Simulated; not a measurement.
**Al$_{14}$GaP$_{16}$: geometry relaxation (part 1 of 3)**

The run: geometry relaxation of Al$_{14}$GaP$_{16}$ (defect cell, 31 atoms in the cell). Method and program: DFT PBEsol, scalar-relativistic, plane waves, PAW, spin-polarised.

The structure derives from a Materials Project entry. It belongs to a series of runs on one base structure; here: Ga on a Al site beside a Al vacancy, charge +0, atoms relaxed.

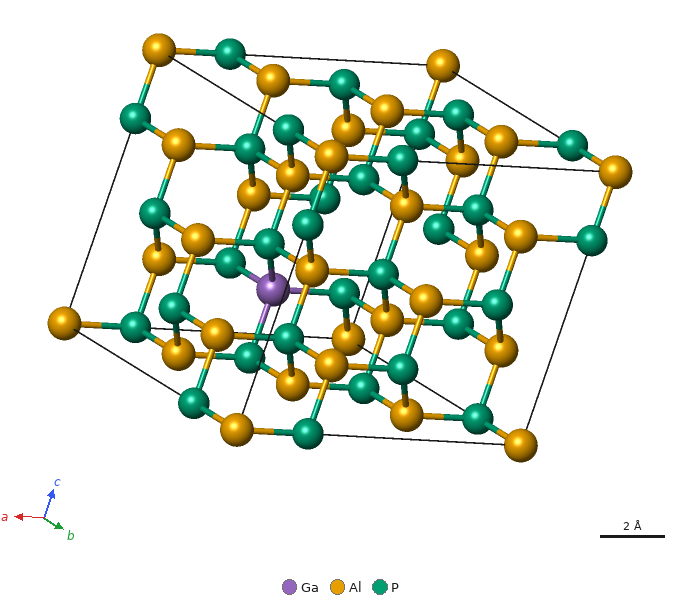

*The starting structure (ball-and-stick view of the cell of the calculation, seen at an oblique angle). An atom can appear more than once, as a periodic image.*

Input
```yaml
crystal:
  lattice:
    - [-5.4711284545, 5.4711284545, -5.4711284545]
    - [5.4711284545, -5.4711284545, -5.4711284545]
    - [-5.4711284545, -5.4711284545, 5.4711284545]
  atoms:
    - { symbol: Ga, position: [0.5, 0.25, 0.25], spin: 1.0 }
    - { symbol: Al, position: [0.0, 0.25, 0.75] }
    - { symbol: Al, position: [0.75, 0.0, 0.25] }
    - { symbol: Al, position: [0.75, 0.25, 0.0] }
    - { symbol: Al, position: [0.5, 0.0, 0.5] }
    - { symbol: Al, position: [0.25, 0.0, 0.75] }
    - { symbol: Al, position: [0.0, 0.75, 0.25] }
    - { symbol: Al, position: [1.0, 1.0, 1.0] }
    - { symbol: Al, position: [0.75, 0.75, 0.5] }
    - { symbol: Al, position: [0.5, 0.75, 0.75] }
    - { symbol: Al, position: [0.25, 0.5, 0.25] }
    - { symbol: Al, position: [0.25, 0.75, 0.0] }
    - { symbol: Al, position: [0.0, 0.5, 0.5] }
    - { symbol: Al, position: [0.75, 0.5, 0.75] }
    - { symbol: Al, position: [0.5, 0.5, 0.0] }
    - { symbol: P, position: [0.5, 0.0, 0.25] }
    - { symbol: P, position: [0.25, 0.0, 0.5] }
    - { symbol: P, position: [0.0, 0.0, 0.75] }
    - { symbol: P, position: [0.75, 0.75, 0.25] }
    - { symbol: P, position: [0.75, 0.0, 0.0] }
    - { symbol: P, position: [0.5, 0.75, 0.5] }
    - { symbol: P, position: [0.25, 0.75, 0.75] }
    - { symbol: P, position: [0.0, 0.5, 0.25] }
    - { symbol: P, position: [0.0, 0.75, 0.0] }
    - { symbol: P, position: [0.75, 0.5, 0.5] }
    - { symbol: P, position: [0.5, 0.5, 0.75] }
    - { symbol: P, position: [0.25, 0.25, 0.25] }
    - { symbol: P, position: [0.25, 0.5, 0.0] }
    - { symbol: P, position: [0.0, 0.25, 0.5] }
    - { symbol: P, position: [0.75, 0.25, 0.75] }
    - { symbol: P, position: [0.5, 0.25, 0.0] }
basis:
  ecutwfc: 420
  xc_grid: 2
kpoints:
  mp_grid: { grid: [2, 2, 2], shift: [0.5, 0.5, 0.5] }
hamiltonian:
  xc: pbesol
scf:
  occupations: { method: gaussian, width: 0.02 }
output:
  forces: true
  stress: false
  eigenvalues: true
  populations: true
  write_density: true
  write_potential: true
  elf: true
  volumetric_format: npy
magnetization:
  spin_polarized: true
relax:
  adjacent_minimum: "off"
  f_tol: 0.02
  max_steps: 60
```

Launch command:
```bash
dft run input.yaml --threads 4 --pin off --max-ram 10240MiB --backend cpu --events-out ev --progress --plain --runs-dir out
```

The program's output
```
Engine: dft, aarch64-unknown-linux-gnu
Pseudopotentials: kind: paw
Pseudopotential: Ga, paw, valence charge 13, recommended cutoff 420 eV (normal), Ga.paw
Pseudopotential: Al, paw, valence charge 3, recommended cutoff 420 eV (normal), Al.paw
Pseudopotential: P, paw, valence charge 5, recommended cutoff 420 eV (normal), P.paw
Functional definition: PBEsol
  exchange = pbesol_x
  correlation = pbesol_c
Crystal: 31 atoms, lattice volume = 655.075 Å³
Basis set: ecut = 420 eV, 12839 PW (Γ), exchange–correlation on 128×128×128 points (8 copies of the dense FFT grid, shifted against one another)
Bands: 99, of which v1, the nominal top of the filled ones, is band 68 counted from 1 (67 counted from 0)
Symmetry: 2 space group operations
Space group: Cm (ITA 8), of the structure as read, at distance tolerance 8.7e-5 Å
Magnetic group: BNS 8.32 (UNI 39), of the structure as read, at distance tolerance 8.7e-5 Å
k-points: 3 of 8 (time reversal used)
Non-local potential: Ga, projectors of the file, l = 0: 2, l = 1: 2, l = 2: 3, l = 3: 1
Non-local potential: Al, projectors of the file, l = 0: 2, l = 1: 2, l = 2: 1
Non-local potential: P, projectors of the file, l = 0: 2, l = 1: 2, l = 2: 2
PAW form: soft (Blöchl's): semilocal exchange-correlation on the pseudo side does not see the compensation charge
PAW frozen core: Ga, regenerated for the run's functional, and the local potential with it (the file was generated under x = pbe(κ = 0.804, μ = 0.2195149727645171), c = pbe(β = 0.06672455060314922))
PAW frozen core: Al, regenerated for the run's functional, and the local potential with it (the file was generated under x = pbe(κ = 0.804, μ = 0.2195149727645171), c = pbe(β = 0.06672455060314922))
PAW frozen core: P, regenerated for the run's functional, and the local potential with it (the file was generated under x = pbe(κ = 0.804, μ = 0.2195149727645171), c = pbe(β = 0.06672455060314922))
PAW one-centre angular grid: Ga, 590 points (default); XC on 64 Gauss nodes
PAW one-centre angular grid: Al, 110 points (default); XC on 64 Gauss nodes
PAW one-centre angular grid: P, 110 points (default); XC on 64 Gauss nodes
Initial density: superposition of atomic densities (chi_scale 0.1, normalization cell)
Starting moments: Σ|m| = 1 μB on 1 of 31 sites
Initial wavefunctions: pseudopotential atomic-orbital guess
Functional: x = pbesol(κ = 0.804, μ = 0.12345679012345678), c = pbesol(β = 0.046)
SCF iter   1: F=—  HF=-22945.008059 eV  |F-HF|=—  |Δ(HF+E_count)|=         —  Δρ=2.88e-2 (↑2.88e-2 ↓2.86e-2)  dr2=1.73e1  dr2_m=1.99e0  M=0.035 μB ∫|m|=0.101 μB  β_m=0.30  ethr=3.10e-3  ⟨swp⟩=8.5  Hψ=3177  notcnv=0  defer=82
preconditioner: auto → Resta (q_TF=auto, 2.097 Å⁻¹)  ε∞=4.4  [insulator: Δε(μ)=0.043 eV  Ē_g=9.160 eV  σ=0.020 eV  W_gap=0.87  n_scr=86 (ndim 8)  ℏωp=16.9 eV  f_vac=0.000  D(μ)=17.84/eV (n_scr^D=134)  ε∞_Penn≈4.4]
spin=Collinear: Resta preconditioning applied to the charge; magnetization (m = ρ↑ − ρ↓) channel mixes plain (no charge-response kernel on spin).
SCF iter   2: F=—  HF=-22942.295109 eV  |F-HF|=—  |Δ(HF+E_count)|=    2.71e0  Δρ=2.08e-2 (↑2.02e-2 ↓2.08e-2)  dr2=8.72e0  dr2_m=9.96e-1  M=0.157 μB ∫|m|=0.184 μB  β_m=0.30  ethr=3.10e-3  ⟨swp⟩=3.0  Hψ=1093  notcnv=0  defer=152
preconditioner: auto → Kerker (q_TF=auto, 2.097 Å⁻¹)  [metal: Δε(μ)=0.003 eV  Ē_g=9.129 eV  σ=0.020 eV  W_gap=0.08  n_scr=86 (ndim 8)  ℏωp=16.9 eV  f_vac=0.000  D(μ)=41.39/eV (n_scr^D=428)]
spin=Collinear: Kerker preconditioning applied to the charge; magnetization (m = ρ↑ − ρ↓) channel mixes plain (no charge-response kernel on spin).
SCF iter   3: F=—  HF=-22940.788808 eV  |F-HF|=—  |Δ(HF+E_count)|=    1.51e0  Δρ=1.38e-2 (↑1.33e-2 ↓1.38e-2)  dr2=3.11e0  dr2_m=4.98e-1  M=0.237 μB ∫|m|=0.252 μB  β_m=0.30  ethr=3.10e-3  ⟨swp⟩=3.0  Hψ=827  notcnv=0  defer=152
SCF iter   4: F=—  HF=-22940.073300 eV  |F-HF|=—  |Δ(HF+E_count)|=   7.16e-1  Δρ=7.41e-3 (↑7.04e-3 ↓7.41e-3)  dr2=3.66e-1  dr2_m=2.54e-1  M=0.665 μB ∫|m|=0.668 μB  β_m=0.30  ethr=2.30e-3  ⟨swp⟩=2.0  Hψ=753  notcnv=0  defer=152
SCF iter   5: F=—  HF=-22940.064457 eV  |F-HF|=—  |Δ(HF+E_count)|=   8.84e-3  Δρ=5.22e-3 (↑5.22e-3 ↓4.90e-3)  dr2=5.05e-2  dr2_m=1.46e-1  M=1.207 μB ∫|m|=1.208 μB  β_m=0.30  ethr=2.71e-4  ⟨swp⟩=3.5  Hψ=1142  notcnv=0  defer=152
SCF iter   6: F=—  HF=-22940.098480 eV  |F-HF|=—  |Δ(HF+E_count)|=   3.40e-2  Δρ=3.86e-3 (↑3.86e-3 ↓3.86e-3)  dr2=1.06e-2  dr2_m=8.78e-2  M=1.498 μB ∫|m|=1.500 μB  β_m=0.30  ethr=3.74e-5  ⟨swp⟩=2.5  Hψ=870  notcnv=0  defer=152
SCF iter   7: F=—  HF=-22940.125387 eV  |F-HF|=—  |Δ(HF+E_count)|=   2.69e-2  Δρ=2.84e-3 (↑2.77e-3 ↓2.84e-3)  dr2=5.85e-3  dr2_m=4.62e-2  M=1.500 μB ∫|m|=1.508 μB  β_m=0.30  ethr=7.82e-6  ⟨swp⟩=2.0  Hψ=801  notcnv=0  defer=152
SCF iter   8: F=—  HF=-22940.141698 eV  |F-HF|=—  |Δ(HF+E_count)|=   1.63e-2  Δρ=2.04e-3 (↑2.01e-3 ↓2.04e-3)  dr2=7.85e-4  dr2_m=2.44e-2  M=1.500 μB ∫|m|=1.515 μB  β_m=0.30  ethr=4.33e-6  ⟨swp⟩=2.2  Hψ=885  notcnv=0  defer=152
Mixer restart at iter 8: flushing history
spin-set hold released at iteration 8 (site moments contracting): the magnetisation degrees of freedom join the quasi-Newton model from the next iteration; the mixer history was flushed
SCF iter   9: F=—  HF=-22940.150227 eV  |F-HF|=—  |Δ(HF+E_count)|=   8.53e-3  Δρ=1.48e-3 (↑1.48e-3 ↓1.48e-3)  dr2=3.52e-4  dr2_m=1.31e-2  M=1.500 μB ∫|m|=1.524 μB  β_m=0.65  ethr=5.82e-7  ⟨swp⟩=2.8  Hψ=888  notcnv=0  defer=152
preconditioner: auto → Resta (q_TF=auto, 2.097 Å⁻¹)  ε∞=4.5  [insulator: Δε(μ)=0.080 eV  Ē_g=9.008 eV  σ=0.020 eV  W_gap=1.00  n_scr=86 (ndim 8)  ℏωp=16.9 eV  f_vac=0.000  D(μ)=0.58/eV (n_scr^D=0)  ε∞_Penn≈4.5]
spin=Collinear: Resta preconditioning applied to the charge; magnetization (m = ρ↑ − ρ↓) channel mixes plain (no charge-response kernel on spin).
SCF iter  10: F=—  HF=-22940.162542 eV  |F-HF|=—  |Δ(HF+E_count)|=   1.23e-2  Δρ=1.57e-4 (↑1.57e-4 ↓1.49e-4)  dr2=2.12e-4  dr2_m=1.15e-4  M=1.500 μB ∫|m|=1.562 μB  β_m=0.63  ethr=2.60e-7  ⟨swp⟩=4.0  Hψ=1240  notcnv=0  defer=152
SCF iter  11: F=—  HF=-22940.162671 eV  |F-HF|=—  |Δ(HF+E_count)|=   1.30e-4  Δρ=9.55e-5 (↑7.73e-5 ↓9.55e-5)  dr2=3.12e-5  dr2_m=4.14e-5  M=1.500 μB ∫|m|=1.565 μB  β_m=0.77  ethr=1.57e-7  ⟨swp⟩=2.0  Hψ=950  notcnv=0  defer=152
SCF iter  12: F=—  HF=-22940.162745 eV  |F-HF|=—  |Δ(HF+E_count)|=   7.31e-5  Δρ=3.71e-5 (↑2.43e-5 ↓3.71e-5)  dr2=1.24e-5  dr2_m=5.08e-6  M=1.500 μB ∫|m|=1.568 μB  β_m=0.79  ethr=7.41e-9  ⟨swp⟩=26.3  Hψ=7597  notcnv=0
SCF iter  13: F=—  HF=-22940.162753 eV  |F-HF|=—  |Δ(HF+E_count)|=   8.51e-6  Δρ=9.66e-6 (↑7.87e-6 ↓9.66e-6)  dr2=2.01e-6  dr2_m=2.84e-7  M=1.500 μB ∫|m|=1.569 μB  β_m=0.71  ethr=7.41e-9  ⟨swp⟩=14.2  Hψ=5400  notcnv=0
SCF iter  14: F=-22940.162753 eV  HF=-22940.162753 eV  |F-HF|=1.73e-7  |Δ(HF+E_count)|=   2.23e-7  Δρ=2.54e-6 (↑2.54e-6 ↓1.65e-6)  dr2=1.79e-7  dr2_m=5.32e-9  M=1.500 μB ∫|m|=1.569 μB  ethr=1.49e-9  ⟨swp⟩=11.0  Hψ=4051  notcnv=0
SCF 1 converged in 14 iterations: F = -22940.162753 eV  dr2 = 1.79e-7
  greatest PAW one-centre occupation: 0.994 electrons in one spin orbital (limit 2), on the Ga atom at site 0 (counted from 0), in its partial waves of l = 2
relax step   1: F+E_penalty+E_count = -22940.16275314 eV  Δ(F+E_penalty+E_count) = +0.000e0 eV  max|allowed force component| = 1.623e-1 eV/Å  Δτ_max = 0.0000 Å  (14 SCF iters, dr2 threshold 1.00e-5 eV, accepted)
Initial density: handed on by an earlier stage of this run
Starting moments: Σ|m| = 1 μB on 1 of 31 sites; this step starts from the density that it was given
Initial wavefunctions: those handed on with the density
iter 1 solved again at ethr=1.01e-5 eV; its pass at ethr=3.10e-3 eV (dr2=1.36e-2 eV) is discarded
SCF iter   1: F=—  HF=-22940.197603 eV  |F-HF|=—  |Δ(HF+E_count)|=         —  Δρ=1.62e-3 (↑1.26e-3 ↓1.62e-3)  dr2=1.53e-2  dr2_m=9.34e-3  M=1.500 μB ∫|m|=1.567 μB  β_m=0.30  ethr=1.01e-5  ⟨swp⟩=4.0  Hψ=2128  notcnv=0  defer=154
preconditioner: auto → Resta (q_TF=auto, 2.097 Å⁻¹)  ε∞=4.5  [insulator: Δε(μ)=0.081 eV  Ē_g=8.999 eV  σ=0.020 eV  W_gap=1.00  n_scr=86 (ndim 8)  ℏωp=16.9 eV  f_vac=0.000  D(μ)=0.42/eV (n_scr^D=0)  ε∞_Penn≈4.5]
spin=Collinear: Resta preconditioning applied to the charge; magnetization (m = ρ↑ − ρ↓) channel mixes plain (no charge-response kernel on spin).
SCF iter   2: F=—  HF=-22940.198841 eV  |F-HF|=—  |Δ(HF+E_count)|=   1.24e-3  Δρ=1.14e-3 (↑8.95e-4 ↓1.14e-3)  dr2=7.31e-3  dr2_m=4.64e-3  M=1.500 μB ∫|m|=1.566 μB  β_m=0.65  ethr=1.01e-5  ⟨swp⟩=1.0  Hψ=440  notcnv=0  defer=154
SCF iter   3: F=—  HF=-22940.200618 eV  |F-HF|=—  |Δ(HF+E_count)|=   1.78e-3  Δρ=8.65e-5 (↑7.94e-5 ↓8.65e-5)  dr2=1.81e-4  dr2_m=1.19e-5  M=1.500 μB ∫|m|=1.566 μB  β_m=0.72  ethr=5.41e-6  ⟨swp⟩=2.5  Hψ=767  notcnv=0  defer=154
SCF iter   4: F=—  HF=-22940.200796 eV  |F-HF|=—  |Δ(HF+E_count)|=   1.78e-4  Δρ=3.25e-5 (↑2.57e-5 ↓3.25e-5)  dr2=4.76e-5  dr2_m=7.86e-7  M=1.500 μB ∫|m|=1.566 μB  β_m=0.71  ethr=1.34e-7  ⟨swp⟩=2.0  Hψ=844  notcnv=0  defer=154
SCF iter   5: F=—  HF=-22940.200795 eV  |F-HF|=—  |Δ(HF+E_count)|=   7.28e-7  Δρ=1.81e-5 (↑1.20e-5 ↓1.81e-5)  dr2=1.26e-5  dr2_m=3.57e-7  M=1.500 μB ∫|m|=1.566 μB  β_m=0.69  ethr=3.52e-8  ⟨swp⟩=2.2  Hψ=848  notcnv=0  defer=154
iter 6 did not close the SCF: its close was put off for a magnetic moment that had not settled (scf_convergence_deferred on its scf_iter line)
SCF iter   6: F=-22940.200795 eV  HF=-22940.200795 eV  |F-HF|=1.82e-7  |Δ(HF+E_count)|=   5.35e-8  Δρ=5.21e-6 (↑4.73e-6 ↓5.21e-6)  dr2=7.50e-7  dr2_m=3.36e-8  M=1.500 μB ∫|m|=1.566 μB  β_m=0.81  ethr=1.22e-9  ⟨swp⟩=21.3  Hψ=5802  notcnv=0
SCF iter   7: F=-22940.200796 eV  HF=-22940.200796 eV  |F-HF|=5.50e-8  |Δ(HF+E_count)|=   3.68e-7  Δρ=1.63e-6 (↑1.34e-6 ↓1.63e-6)  dr2=8.93e-8  dr2_m=1.73e-9  M=1.500 μB ∫|m|=1.566 μB  ethr=5.56e-10  ⟨swp⟩=8.0  Hψ=3584  notcnv=0
SCF 2 converged in 7 iterations: F = -22940.200796 eV  dr2 = 8.93e-8
relax step   2: F+E_penalty+E_count = -22940.20079555 eV  Δ(F+E_penalty+E_count) = -3.804e-2 eV  max|allowed force component| = 5.624e-2 eV/Å  Δτ_max = 0.0394 Å  (7 SCF iters, dr2 threshold 1.65e-6 eV, accepted)
```

Time and hardware: a run of the PBEsol relaxation behind this (31 atoms in its input) took 57 s on 4 threads of Intel Xeon Platinum 8259CL (Skylake/Cascade Lake), with a peak memory of 1.7 GiB. The host was shared with other jobs. The program was a development build.
